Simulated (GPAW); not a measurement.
**Co3Sn2S2: which magnetic order is lowest**

Wanted: the moments of Co3Sn2S2 and the energy of each order that was tried.

Calculated with GPAW 26.7.0; PBE; plane waves with GPAW's PAW setups, scalar-relativistic.

## Step 1: The structure

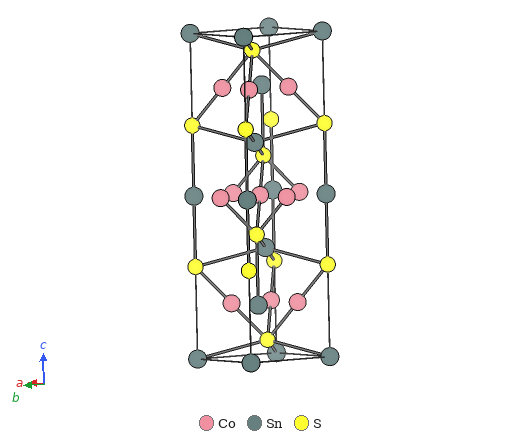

Start, viewed from a free direction; cobalt pink, tin teal, sulfur yellow. This picture shows the conventional cell, with its axes. Bonds to atoms that aren't drawn are left out. Some periodic images of atoms are drawn too.

Structure file:

```cif
data_structure
_symmetry_space_group_name_H-M 'P 1'
_symmetry_Int_Tables_number 1
_cell_length_a 5.3586
_cell_length_b 5.3586
_cell_length_c 5.3586
_cell_angle_alpha 59.985
_cell_angle_beta 59.985
_cell_angle_gamma 59.985
_cell_volume 108.77
loop_
_atom_site_label
_atom_site_type_symbol
_atom_site_fract_x
_atom_site_fract_y
_atom_site_fract_z
_atom_site_occupancy
Co1 Co 0.00000 0.00000 0.50000 1
Co2 Co 0.50000 0.00000 0.00000 1
Co3 Co 0.00000 0.50000 0.00000 1
Sn4 Sn 0.50000 0.50000 0.50000 1
Sn5 Sn 0.00000 0.00000 0.00000 1
S6 S 0.28300 0.28300 0.28300 1
S7 S 0.71700 0.71700 0.71700 1
```

## Step 2: Order 1, typed as ferro +++

The parallel start comes first: it fits the smallest cell, keeps the most symmetry and shows whether parallel moments form.

The input, order1.py:

```python
import json
import numpy as np
from ase import Atoms
from ase.parallel import paropen, parprint
from gpaw import GPAW

atoms = Atoms(['Co', 'Co', 'Co', 'Sn', 'Sn', 'S', 'S'],
    cell=[[2.678695, 1.54654528, 4.3758],
         [-2.678695, 1.54654528, 4.3758],
         [0.0, -3.09309056, 4.3758]],
    scaled_positions=[[0.0, 0.0, 0.5],
         [0.5, 0.0, 0.0],
         [0.0, 0.5, 0.0],
         [0.5, 0.5, 0.5],
         [0.0, 0.0, 0.0],
         [0.283, 0.283, 0.283],
         [0.717, 0.717, 0.717]],
    pbc=True,
    magmoms=[2.0, 2.0, 2.0, 0.0, 0.0, 0.0, 0.0])
atoms.calc = GPAW(mode={'name': 'pw', 'ecut': 550},
    xc='PBE',
    kpts={'size': (8, 8, 8), 'gamma': True},
    occupations={'name': 'fermi-dirac', 'width': 0.05},
    convergence={'density': 1e-05, 'energy': 1e-05},
    maxiter=200,
    symmetry={'tolerance': 1e-4},
    txt='order1.txt')
e = atoms.get_potential_energy(force_consistent=True)
res = {'free_energy': e, 'energy_sigma0': atoms.get_potential_energy(), 'fermi_energy': atoms.calc.get_fermi_level()}
res['moments'] = atoms.get_magnetic_moments().tolist()
res['total'] = atoms.get_magnetic_moment()
parprint('site moments (muB):', np.round(res['moments'], 3))
parprint(f"total moment: {res['total']:.3f} muB")
parprint(f'free energy: {e:.6f} eV')
atoms.calc.write('order1.gpw')
with paropen('results.json', 'w') as f:
    json.dump(res, f)
```

The run is started by

```bash
$ OMP_NUM_THREADS=1 mpirun -n 4 gpaw python order1.py > order1.log
```

The log of the run:

```text
site moments (muB): [ 0.345  0.345  0.345 -0.005 -0.011  0.007  0.007]
total moment: 0.967 muB
free energy: -43.452999 eV

--- order1.txt ---
Input parameters:
  mode=PW(ecut=550),
  convergence={'density': 1e-05, 'energy': 1e-05},
  kpts=MonkhorstPack(size=(8, 8, 8), gamma=True),
  maxiter=200,
  occupations=Occupations(name='fermi-dirac', width=0.05),
  symmetry=Symmetry(tolerance=0.0001),
  xc=XC(name='PBE')

Diagonalizing LCAO Hamiltonian
Converting LCAO to pw mode

           S

           Sn

           S
         Co    Co

          Co
           Sn

Atoms  # Å, Bohr magnetons
|   | symbol |         x |         y |        z |    initial magnetic moments |
|---|--------|-----------|-----------|----------|-----------------------------|
| 0 |     Co |  0.000000 | -1.546545 | 2.187900 | ( 0.0000,  0.0000,  2.0000) |
| 1 |     Co |  1.339347 |  0.773273 | 2.187900 | ( 0.0000,  0.0000,  2.0000) |
| 2 |     Co | -1.339347 |  0.773273 | 2.187900 | ( 0.0000,  0.0000,  2.0000) |
| 3 |     Sn |  0.000000 |  0.000000 | 6.563700 | ( 0.0000,  0.0000,  0.0000) |
| 4 |     Sn |  0.000000 |  0.000000 | 0.000000 | ( 0.0000,  0.0000,  0.0000) |
| 5 |      S | -0.000000 | -0.000000 | 3.715054 | ( 0.0000,  0.0000,  0.0000) |
| 6 |      S | -0.000000 | -0.000000 | 9.412346 | ( 0.0000,  0.0000,  0.0000) |

Unit cell  # Å
| periodic |         x |         y |        z |  lengths |    angles |
|----------|-----------|-----------|----------|----------|-----------|
|      yes |  2.678695 |  1.546545 | 4.375800 | 5.358622 | 59.984784 |
|      yes | -2.678695 |  1.546545 | 4.375800 | 5.358622 | 59.984784 |
|      yes |  0.000000 | -3.093091 | 4.375800 | 5.358622 | 59.984784 |

Number of symmetries: 12

BZ-sampling:
  Number of BZ points: 512
  Number of IBZ points: 65

  Monkhorst-Pack size: [8, 8, 8]
  Monkhorst-Pack shift: [0.0625, 0.0625, 0.0625]

K-points  # in reciprocal-cell coordinates
|     |                                coordinates |     weight |
|-----|--------------------------------------------|------------|
|   0 | (  0.00000000,   0.00000000,   0.00000000) | 0.00195312 |
|   1 | (  0.12500000,   0.00000000,  -0.12500000) | 0.01171875 |
|   2 | (  0.12500000,   0.00000000,   0.00000000) | 0.01171875 |
|   3 | (  0.12500000,   0.12500000,  -0.12500000) | 0.01171875 |
|   4 | (  0.12500000,   0.12500000,   0.00000000) | 0.01171875 |
|   5 | (  0.12500000,   0.12500000,   0.12500000) | 0.00390625 |
|   6 | (  0.25000000,  -0.12500000,  -0.12500000) | 0.01171875 |
|   7 | (  0.25000000,   0.00000000,  -0.25000000) | 0.01171875 |
|   8 | (  0.25000000,   0.00000000,  -0.12500000) | 0.02343750 |
|   9 | (  0.25000000,   0.00000000,   0.00000000) | 0.01171875 |
| ... |                                            |            |
|  64 | (  0.50000000,   0.50000000,   0.50000000) | 0.00195312 |

Plane wave coefficients: 3226
Cutoff: 550.0 eV

Spin-components: 2 (collinear spins)
Bands:           48
Projectors:      40
Spin-degeneracy: 1
Datatype:        complex128

Parallelization:
  kpt:    4
  domain: 1
  band:   1

Density:
  Valence electrons: 67.0
  Components: 2
  Grid points: [30 30 30]
  Charge: 0.0  # |e|

Potential:
  Grid points: [30 30 30]

species:
  Co:
    name:    Cobalt
    Z:       27.0
    valence: 9
    core:    18
    charge:  0.0  # [|e|]
    compensation charges:
      type: gauss
      rc: 0.32  # [Å]
      lmax: 2
    cutoffs:
      filter: 1.87  # [Å]
      core: 2.55  # [Å]
    projectors
    | kind |    occ | energy [eV] | rcut [Å] |
    |------|--------|-------------|----------|
    |   4s |  2.000 |      -5.469 |    1.005 |
    |   4p |  0.000 |      -1.277 |    1.058 |
    |   3d |  7.000 |      -8.205 |    1.005 |
    |    s |        |      21.742 |    1.005 |
    |    p |        |      25.934 |    1.058 |
    |    d |        |      19.007 |    1.005 |

    Using partial waves for Co as LCAO basis

  Sn:
    name:    Tin
    Z:       50.0
    valence: 14
    core:    36
    charge:  0.0  # [|e|]
    compensation charges:
      type: gauss
      rc: 0.38  # [Å]
      lmax: 2
    cutoffs:
      filter: 2.23  # [Å]
      core: 2.35  # [Å]
    projectors
    | kind |    occ | energy [eV] | rcut [Å] |
    |------|--------|-------------|----------|
    |   5s |  2.000 |     -10.538 |    1.201 |
    |   5p |  2.000 |      -3.696 |    1.270 |
    |   4d | 10.000 |     -25.845 |    1.185 |
    |    s |        |      16.674 |    1.201 |
    |    p |        |      23.515 |    1.270 |
    |    d |        |       1.367 |    1.185 |

    Using partial waves for Sn as LCAO basis

  S:
    name:    Sulfur
    Z:       16.0
    valence: 6
    core:    10
    charge:  0.0  # [|e|]
    compensation charges:
      type: gauss
      rc: 0.24  # [Å]
      lmax: 2
    cutoffs:
      filter: 1.77  # [Å]
      core: 1.66  # [Å]
    projectors
    | kind |    occ | energy [eV] | rcut [Å] |
    |------|--------|-------------|----------|
    |   3s |  2.000 |     -17.254 |    0.974 |
    |   3p |  4.000 |      -7.008 |    0.979 |
    |    s |        |       9.957 |    0.974 |
    |    p |        |      20.203 |    0.979 |
    |    d |        |       0.000 |    0.900 |

    Using partial waves for S as LCAO basis

Reference energy: -471444.756126  # eV

eigensolver:
  PPCG
  Converge bands: occupied
  niter=2

density mixing:
  MSR1-Mixer
  Pratt-step length: 0.05
  Maximum mixing coefficient: 0.75
  Old densities: 10
  SVD Regularization: 0.005
  Good broyden scale: 1.0
  Trust region scale: 1.0
  Backstep threshold: 4.0
  History deletion threshold: 6.0
  Fourier metric: weight=20.0, sigma=0.015

occupation numbers:
  Fermi-Dirac:
    width: 0.0500  # eV

poisson solver:
  ecut: 4400.0  # eV

xc functional:
  name: PBE with 2 nearest neighbor stencil

convergence criteria:
- Maximum integral of absolute [dens]ity change: 1e-05 electrons / valence electron
- Maximum [total energy] change in last 3 cyles: 1e-05 eV / valence electron
- Maximum integral of absolute [eigenst]ate change: 4e-08 eV^2 / valence electron
maximum number of iterations: 200

SCF iterations
|iter     |      energy | eigst |  dens |  magmom |
|---------|-------------|-------|-------|---------|
|iter:   1|       0s |  -46.211429 | +0.49 |       |  +6.0087|
|iter:   2|       8s |  -44.143517 | -0.89 | -0.79 |  +5.7911|
|iter:   3|      16s |  -42.941734 | -1.27 | -0.91 |  +5.0383|
|iter:   4|      25s |  -43.007843 | -1.76 | -1.14 |  +3.7766|
|iter:   5|      33s |  -43.284138 | -2.22 | -1.36 |  +2.2280|
|iter:   6|      42s |  -43.430224 | -2.42 | -1.67 |  +0.7752|
|iter:   7|      50s |  -43.433114 | -3.09 | -1.78 |  +0.9931|
|iter:   8|      59s |  -43.440454 | -3.27 | -2.20 |  +0.8234|
|iter:   9|      67s |  -43.441233 | -4.22 | -2.43 |  +0.9297|
|iter:  10|      76s |  -43.441385 | -5.07 | -2.98 |  +0.9665|
|iter:  11|      84s |  -43.441323c| -5.72 | -3.50 |  +0.9659|
|iter:  12|      92s |  -43.441295c| -6.47 | -3.93 |  +0.9678|
|iter:  13|     101s |  -43.441282c| -7.30 | -4.48 |  +0.9675|
|iter:  14|     105s |  -43.441278c| -7.69c| -4.78 |  +0.9672|
|iter:  15|     109s |  -43.441276c| -8.14c| -5.14c|  +0.9670|

Converged in 15 steps
Energy contributions relative to reference atoms: (reference = -471444.756126)

Energy contributions:
  Kinetic:          58.947327
  Coulomb:         -48.103855
  Zero:              0.055805
  External:          0.000000
  Xc:              -54.328831
  Entropy:          -0.023445
  Spinorbit:         0.000000
  ----------------------------
  Free energy:     -43.452999
  Extrapolated:    -43.441276

dipole moment: (-0.000000, 0.000000, -114.507548)  # |e|*Ang

Total magnetic moment: (0.000000, 0.000000, 0.966964)

Local magnetic moments
|        x |        y |         z |
|----------|----------|-----------|
| 0.000000 | 0.000000 |  0.345471 |  # Co   0
| 0.000000 | 0.000000 |  0.345471 |  # Co   1
| 0.000000 | 0.000000 |  0.345471 |  # Co   2
| 0.000000 | 0.000000 | -0.005283 |  # Sn   3
| 0.000000 | 0.000000 | -0.011061 |  # Sn   4
| 0.000000 | 0.000000 |  0.007125 |  # S    5
| 0.000000 | 0.000000 |  0.007125 |  # S    6

Fermi level: 9.648
Eigenvalues  # (at kpt = [0.000, 0.000, 0.000])
| band index |      eig [eV] | occ [0-1] |      eig [eV] | occ [0-1] |
|------------|---------------|-----------|---------------|-----------|
|          0 |       -12.082 |     1.000 |       -12.084 |     1.000 |
|        ... |               |           |               |           |
|         27 |         7.759 |     1.000 |         7.987 |     1.000 |
|         28 |         8.237 |     1.000 |         8.441 |     1.000 |
|         29 |         8.238 |     1.000 |         8.441 |     1.000 |
|         30 |         8.636 |     1.000 |         8.861 |     1.000 |
|         31 |         8.740 |     1.000 |         8.969 |     1.000 |
|         32 |         8.740 |     1.000 |         8.970 |     1.000 |
|         33 |         9.314 |     0.999 |         9.963 |     0.002 |
|         34 |         9.624 |     0.618 |        10.018 |     0.001 |
|         35 |         9.624 |     0.618 |        10.019 |     0.001 |
|         36 |         9.796 |     0.049 |        10.077 |     0.000 |
|         37 |        10.311 |     0.000 |        10.484 |     0.000 |
|         38 |        13.011 |     0.000 |        12.997 |     0.000 |
|         39 |        13.011 |     0.000 |        12.997 |     0.000 |
|         40 |        13.456 |     0.000 |        13.611 |     0.000 |
|         41 |        13.456 |     0.000 |        13.611 |     0.000 |
|        ... |               |           |               |           |
|         47 |        21.525 |     0.000 |        21.528 |     0.000 |

No gap
No difference between direct/indirect transitions
```

Wall time 2.1 min (4 MPI ranks of Arm Neoverse V2, shared host); peak memory 1.4 GiB; 8.2 min of CPU time.

Spin moment in the augmentation sphere by atom:

```
atom  spin moment in the augmentation sphere (μB)
 Co1                                        0.345
 Co2                                        0.345
 Co3                                        0.345
 Sn4                                       -0.005
 Sn5                                       -0.011
  S6                                        0.007
  S7                                        0.007
```

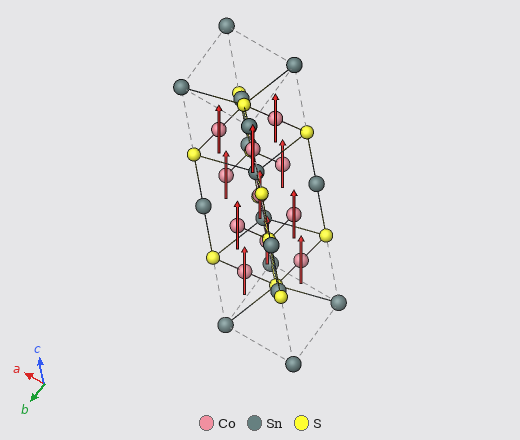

Spin moment in the augmentation sphere as arrows, the longest 0.345 μB. Up and down stand for the sign. Arrows give size and sign along the axis of quantisation, drawn up and down the page. Bonds to atoms that aren't drawn are left out. Some periodic images of atoms are drawn too.

Read from the output:

```yaml
magnetization: 0.9670 μB
final_state: ferromagnetic
```

After 15 cycles the largest moment stands at 0.345 μB.

(Part 1 of 2 ends here.)

[Logs and program files are shortened in this print: banners, set-up blocks, solver, clock and traceback lines can be left out without a mark of their own.]

[Logs are printed without paths, hosts, clocks, repeated set-up lines and the standing remarks that a program may print on its own settings, such as how far it seeks lower states.]

[Hosts, paths, dates, database ids (printed as entryN), source tags and the programs' standing remarks are cut or masked in the printed files.]

[Where a cell is said to come from a database of computed structures, the database is the Materials Project.]
